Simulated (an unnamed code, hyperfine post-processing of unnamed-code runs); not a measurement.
## Muon sites in BaTiO3

Aim: the sites at which an implanted muon comes to rest in BaTiO3, and what a muon-spin experiment would see there. The muon is a hydrogen atom in the runs.

Main program and level: unnamed code; DFT, PBE, plane-wave PAW, PAW set soft_2, collinear spin, scalar-relativistic.

The database entry behind the starting cell differs from later determinations by our own check (c/a about 0.6 % short), so it need not match the best structure at ambient conditions.

In doubt: warnings of the run leave room for a lower electronic state (step 2), so energies may not be the lowest and differences between runs may mislead.

## 1. The starting structure

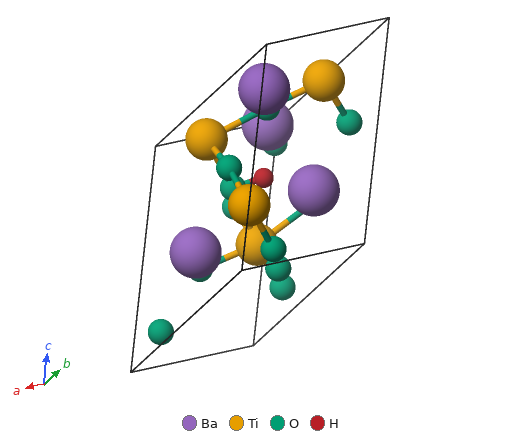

The cell as given, slightly off an axis (barium purple, titanium orange, oxygen teal, hydrogen red).

The cell holds 21 atoms: 4 Ba, 4 Ti, 12 O and 1 H. Its edges and angles: a = 6.938 Å, b = 6.938 Å, c = 6.938 Å, α = 70.8°, β = 109.6°, γ = 70.4°. It derives from BaTiO3. Nearest the centre at fractional (0.073, 1.067, 0.670): H21 at 0.63 Å, O9 at 0.97 Å, Ti5 at 1.59 Å, O13 at 1.74 Å, O20 at 2.46 Å, O17 at 2.48 Å, Ba4 at 2.52 Å, Ba1 at 2.70 Å.

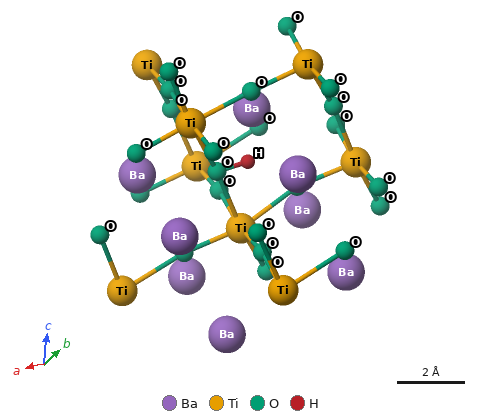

The atoms within 5 Å of the centre.

## 2. Start at (0.101, 1.119, 0.726), neutral cell

The electron is added to the relaxed positive state, to see whether it binds there.

File input.yaml:

```yaml
crystal:
  lattice:
    - [-3.9998, 3.9998, -4.018]
    - [-3.9998, -3.9998, -4.018]
    - [-3.9998, -3.9998, 4.018]
  atoms:
    - { symbol: Ba, position: [-0.0021419919, 0.5109801665, 0.481254551] }
    - { symbol: Ba, position: [0.4956208116, 0.4992180997, -0.0057994768] }
    - { symbol: Ba, position: [0.4976170888, -0.0047948724, 0.4978650253] }
    - { symbol: Ba, position: [-0.0004041839, -0.0207697364, 0.0121469861] }
    - { symbol: Ti, position: [-0.0063490884, -0.004366808, 0.4738995573] }
    - { symbol: Ti, position: [0.5146040984, 0.0002207957, 0.9984964633] }
    - { symbol: Ti, position: [0.5086112582, 0.4914118984, 0.4852885413] }
    - { symbol: Ti, position: [-0.0021511405, 0.4908659819, 0.9763804042] }
    - { symbol: O, position: [0.2441999076, 0.9931693045, 0.7560144828] }
    - { symbol: O, position: [0.7419271282, 0.9971662852, 0.2544716365] }
    - { symbol: O, position: [0.7482812035, 0.4928694033, 0.7609592528] }
    - { symbol: O, position: [0.2606060639, 0.4861066272, 0.2642310896] }
    - { symbol: O, position: [0.7660296138, 0.2392374441, 0.522111616] }
    - { symbol: O, position: [0.2389785721, 0.2406401474, -0.0018171815] }
    - { symbol: O, position: [0.2414999964, 0.7495602962, 0.5062522923] }
    - { symbol: O, position: [0.7355056963, 0.7516580453, 0.0032901203] }
    - { symbol: O, position: [-0.0047965189, 0.237410734, 0.2591965744] }
    - { symbol: O, position: [0.4984440912, 0.2380545709, 0.7637363867] }
    - { symbol: O, position: [0.5003203628, 0.7371997131, 0.2635195519] }
    - { symbol: O, position: [-0.0041734275, 0.736870421, 0.7588084606] }
    - { symbol: H, position: [0.1009804584, 1.1187114822, 0.7257736661], spin: 0.8 }
magnetization:
  spin_polarized: true
kpoints:
  mp_grid: { grid: [2, 2, 2] }
scf:
  lower_state_search: "off"
  occupations: { method: fermi_dirac, width: 0.02 }
hamiltonian:
  xc: pbe
output:
  efg:
    contact_densities: true
    quadrupole_moments_barn: { Ba: 0.236, Ti: 0.302, O: -0.02558 }
  forces: true
# [... lines on directions and stored grids left out ...]
relax:
  f_tol: 0.03
  max_steps: 35
```

Run with:

```
> dft run input.yaml --threads 2 --pin off --max-ram 5120MiB --backend cpu --events-out ev --progress --plain --runs-dir out
```

Numbers of over 12 decimals in the logs are rounded to 6 here.

Output:

```text
Ba: output.efg is read without spin–orbit coupling, which moves field gradients at and beside such atoms by some per cent and up to a factor of two; PAW files take it under magnetization.noncollinear and magnetization.spin_orbit
Engine: dft, aarch64-unknown-linux-gnu
Pseudopotentials: kind: paw
Pseudopotential: Ba, paw, valence charge 10, recommended cutoff 420 eV (normal), Ba.paw
Pseudopotential: Ti, paw, valence charge 12, recommended cutoff 420 eV (normal), Ti.paw
Pseudopotential: O, paw, valence charge 6, recommended cutoff 420 eV (normal), O.paw
Pseudopotential: H, paw, valence charge 1, recommended cutoff 420 eV (normal), H.paw
Functional definition: PBE
  parameter kappa = 0.804
  parameter beta = 0.066725
  exchange = pbe_x(kappa = kappa, mu = beta*pi^2/3)
  correlation = pbe_c(beta = beta)
Crystal: 21 atoms, lattice volume = 257.126 Å³
Basis set: ecut = 420 eV, 5017 PW (Γ), exchange–correlation on 96×96×96 points (8 copies of the dense FFT grid, shifted against one another)
Bands: 102, of which v1, the nominal top of the filled ones, is band 81 counted from 1 (80 counted from 0)
Symmetry: 1 space group operations
Space group: P1 (ITA 1), of the structure as read, at distance tolerance 6.4e-5 Å
Magnetic group: BNS 1.1 (UNI 1), of the structure as read, at distance tolerance 6.4e-5 Å
k-points: 8
Non-local potential: Ba, projectors of the file, l = 0: 3, l = 1: 2, l = 2: 2, l = 3: 2
Non-local potential: Ti, projectors of the file, l = 0: 3, l = 1: 2, l = 2: 3, l = 3: 1
Non-local potential: O, projectors of the file, l = 0: 2, l = 1: 2, l = 2: 1
Non-local potential: H, projectors of the file, l = 0: 2, l = 1: 1
PAW form: soft (Blöchl's): semilocal exchange-correlation on the pseudo side does not see the compensation charge
PAW one-centre angular grid: Ba, 194 points (default); XC on 64 Gauss nodes
PAW one-centre angular grid: Ti, 590 points (default); XC on 64 Gauss nodes
PAW one-centre angular grid: O, 110 points (default); XC on 64 Gauss nodes
PAW one-centre angular grid: H, 110 points (default); XC on 64 Gauss nodes
Initial density: superposition of atomic densities (chi_scale 0.1, normalization cell, long waves kept (reshape's long-wave potential 0.01 eV rms))
Starting moments: Σ|m| = 0.8 μB on 1 of 21 sites
Initial wavefunctions: pseudopotential atomic-orbital guess
Functional: x = pbe(κ = 0.804, μ = 0.219515), c = pbe(β = 0.066725)
SCF iter   1: F=—  HF=-40653.457034 eV  |F-HF|=—  |Δ(HF+E_count)|=         —  Δρ=2.73e-2 (↑2.73e-2 ↓2.57e-2)  dr2=6.69e0  dr2_m=2.47e-1  M=0.021 μB ∫|m|=0.191 μB  β_m=0.30  ethr=3.10e-3  ⟨swp⟩=6.4  Hψ=7058  notcnv=0  defer=26
[...]
Harris-Foulkes:  -40652.969959 eV  (|F-HF|=5.09e-11)
Internal energy: -40652.961629 eV  (E = F + TS)
E sigma→0 (E₀):  -40652.965794 eV
Entropy (-TS):   -0.008330 eV (-0.397 meV/atom)
Fermi energy:    12.638223 eV
[...]
--- Forces (eV/Å), atoms counted from 1 ---
  atom   1  Ba    -0.00016692     0.00020502     0.00093141
  atom   2  Ba    -0.00055170     0.00060027    -0.00116019
  atom   3  Ba    -0.00106709    -0.00131282     0.00131923
  atom   4  Ba     0.00069630    -0.00154615     0.00111432
  atom   5  Ti     0.00000178     0.00339747    -0.00176360
  atom   6  Ti     0.00066953     0.00106765     0.00164930
  atom   7  Ti     0.00090522    -0.00121097     0.00117592
  atom   8  Ti     0.00156140    -0.00285134     0.00130619
[...]
atom  18  O     -0.00179657     0.00028156    -0.00284049
  atom  19  O     -0.00171167    -0.00015041     0.00103890
  atom  20  O      0.00015170     0.00009766    -0.00030979
  atom  21  H     -0.01006780     0.01064338     0.00046337
  max |Σ_I F_I| component: 1.32e-5 eV/Å
--- PAW observables at the nuclei: V_zz in 10²¹ V/m², potentials from the cell's mean, atoms counted from 1 ---
[...]
atom   6  Ti V_zz =    +1.875189   η = 0.7660   by run symmetry: allowed   C_q = +13.6932 MHz
            electrostatic potential = -2530.739618 V   contact ρ = 56789.648505 e/Å³   contact ρ_s (e/Å³): all electrons +0.000042, valence -0.000028
[...]
atom   8  Ti V_zz =    -1.132025   η = 0.3796   by run symmetry: allowed   C_q = -8.2664 MHz
            electrostatic potential = -2530.661580 V   contact ρ = 56789.328591 e/Å³   contact ρ_s (e/Å³): all electrons +0.000041, valence -0.000027
[...]
--- Band table (eV; the first three rows and the last of 16) ---
[...]
--- Relaxed structure (7 steps of the walk, 7 accepted, 0 SCFs on fresh bases) ---
  F+E_penalty+E_count = -40652.96995850 eV   max|allowed force component| = 1.554e-2 eV/Å
  atoms:
    - { symbol: Ba, position: [-0.00355938, 0.509323, 0.488767] }
    - { symbol: Ba, position: [0.496607, 0.496312, 0.00215119] }
    - { symbol: Ba, position: [0.496609, -0.00404834, 0.502460] }
    - { symbol: Ba, position: [-0.00347687, -0.017223, 0.015328] }
    - { symbol: Ti, position: [-0.011293, -0.012012, 0.486404] }
    - { symbol: Ti, position: [0.505214, -0.00349776, 1.010966] }
    - { symbol: Ti, position: [0.508310, 0.489302, 0.506910] }
    - { symbol: Ti, position: [-0.00246588, 0.491936, 0.999132] }
    - { symbol: O, position: [0.247632, 0.993867, 0.751116] }
    - { symbol: O, position: [0.744353, 0.996964, 0.250865] }
    - { symbol: O, position: [0.747235, 0.494909, 0.751711] }
    - { symbol: O, position: [0.253294, 0.489209, 0.252076] }
    - { symbol: O, position: [0.766781, 0.238439, 0.514942] }
    - { symbol: O, position: [0.244937, 0.240755, -0.00455828] }
    - { symbol: O, position: [0.245769, 0.745737, 0.501203] }
    - { symbol: O, position: [0.744025, 0.746765, 0.000437612] }
    - { symbol: O, position: [-0.0034671, 0.241116, 0.250028] }
    - { symbol: O, position: [0.500702, 0.242853, 0.754997] }
    - { symbol: O, position: [0.500740, 0.744489, 0.253333] }
    - { symbol: O, position: [-0.00346784, 0.743862, 0.747253] }
    - { symbol: H, position: [0.098732, 1.112364, 0.720559] }
[key lines of the parts left out:]
SCF converged after 8 iterations
Magnetization: -0.0001 μB (80.4999 up, 80.5001 down)
Free energy (F): -40652.969959 eV
```

Wall time 3.7 min (2 threads of Arm Neoverse V1, shared host); peak memory 0.91 GiB.

The steps of the relaxation:

```
step  energy less that of the first step (eV)  largest force component (eV/Å)
   1                                   0.0000                          0.8052
   2                                  -0.0690                          0.6540
   3                                  -0.2192                          0.3096
   4                                  -0.3207                          0.2246
   5                                  -0.3285                          0.1258
   6                                  -0.3322                          0.1199
   7                                  -0.3326                          0.0155
```

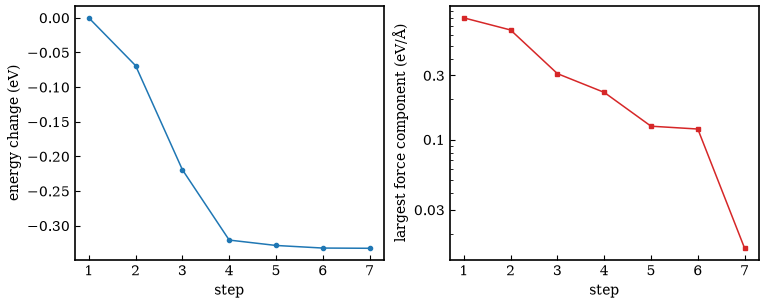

Energy and largest force along the relaxation.

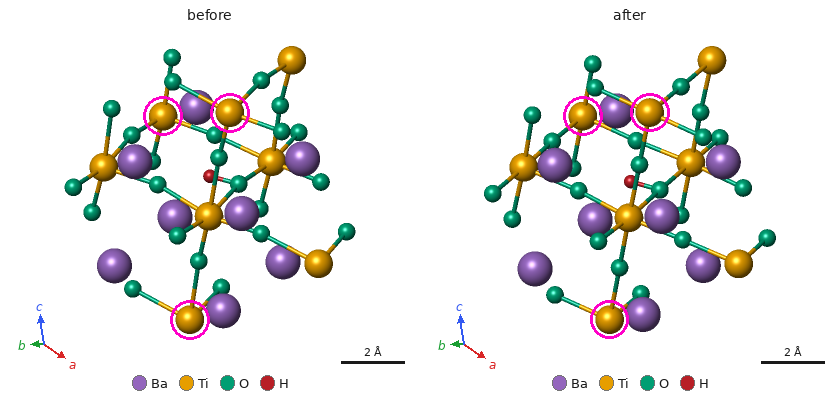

Before and after: the atoms that start within 5 Å of the centre. Ti8, which moves most, is ringed if it is among them.

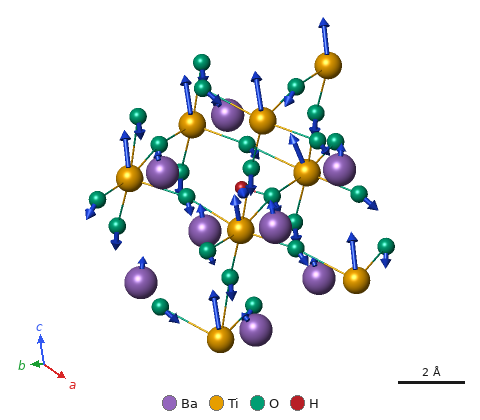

Displacements in the relaxation near the centre, exaggerated; the longest in the cell stands for 0.16 Å.

The atoms that moved most (Å):

```
atom      dx      dy      dz  length
 Ti8  -0.094  -0.097   0.088   0.161
 Ti7  -0.077  -0.079   0.097   0.147
 Ti6   0.003  -0.073   0.103   0.126
 Ti5   0.000  -0.039   0.101   0.108
 O20   0.015   0.021  -0.077   0.082
 O19   0.010   0.013  -0.072   0.074
 O12   0.065   0.007  -0.032   0.073
 O16  -0.003   0.065  -0.026   0.070
```

Final coordinates:

```xyz
21
Lattice="-3.9998 3.9998 -4.0180 -3.9998 -3.9998 -4.0180 -3.9998 -3.9998 4.0180" Properties=species:S:1:pos:R:3 pbc="T T T"
Ba   -3.9779   -4.0064   -0.0683
Ba   -3.9801   -0.0074   -3.9809
Ba   -3.9799   -0.0072    0.0398
Ba    0.0215   -0.0063    0.1448
Ti   -1.8523   -1.9426    2.0480
Ti   -6.0504   -2.0089    2.0462
Ti   -6.0178   -1.9515   -1.9716
Ti   -5.9541   -5.9738    2.0478
O    -7.9701   -5.9891   -1.9704
O    -7.9683   -2.0138   -5.9886
O    -7.9750   -1.9974   -1.9706
O    -3.9781   -1.9519   -1.9705
O    -6.0803    0.0536   -1.9699
O    -1.9244    0.0350   -1.9698
O    -5.9705   -4.0045   -1.9700
O    -5.9646   -0.0127   -5.9882
O    -1.9506   -1.9783    0.0497
O    -5.9939   -1.9885    0.0460
O    -5.9939   -1.9882   -3.9854
O    -5.9503   -5.9780    0.0276
H    -7.7262   -6.9364   -1.9710
```

Nearest to the muon at the end: O 0.98 Å, O 1.93 Å, Ti 2.12 Å, Ba 2.38 Å, Ba 2.38 Å, O 2.43 Å. The cell's moment is 0.00 μB: the start moment was lost and the run ended unpolarised, so it gives no muonium coupling; whether a polarised solution lies lower at this site wasn't tested.

## 3. The sites together

```
start  cell charge  energy above the lowest of this charge (eV)  nearest atoms (Å)  A_iso (MHz)  Δ (μs⁻¹)
    1           +1                                         0.00     O 0.97, O 1.95            -     0.031
    1            0                                         0.00     O 0.98, O 1.95            -         -
    2           +1                                         0.00     O 0.97, O 1.95            -     0.031
    2            0                                         0.00     O 0.98, O 1.93            -         -
```

## 4. Results

| Item | Value |
| --- | --- |
| lowest site found, positive muon | O 0.97, O 1.95 Å; Δ 0.031 μs⁻¹ |
| lowest site found, neutral cell | O 0.98, O 1.93 Å; no coupling read |

**Reading.** The positive muon binds to one O at 0.97 Å. In zero field the polarisation of the positive muon would relax on a scale of 1/Δ = 32 μs. Only a few starting points were tried, so a lower site may exist. The muon is held at rest: its zero-point motion, several tenths of an eV, can reorder sites and changes contact couplings. A charged cell sits in a uniform background, and the muon's images lie only 6.9 Å apart, which can shift site energies by tenths of an eV. Semilocal functionals tend to spread the electron of a neutral centre too far.

[Logs are printed without paths, hosts, clocks, repeated set-up lines and the standing remarks that a program may print on its own settings, such as how far it seeks lower states.]

[Hosts, paths, dates, database ids (printed as entryN), source tags and the programs' standing remarks are cut or masked in the printed files.]
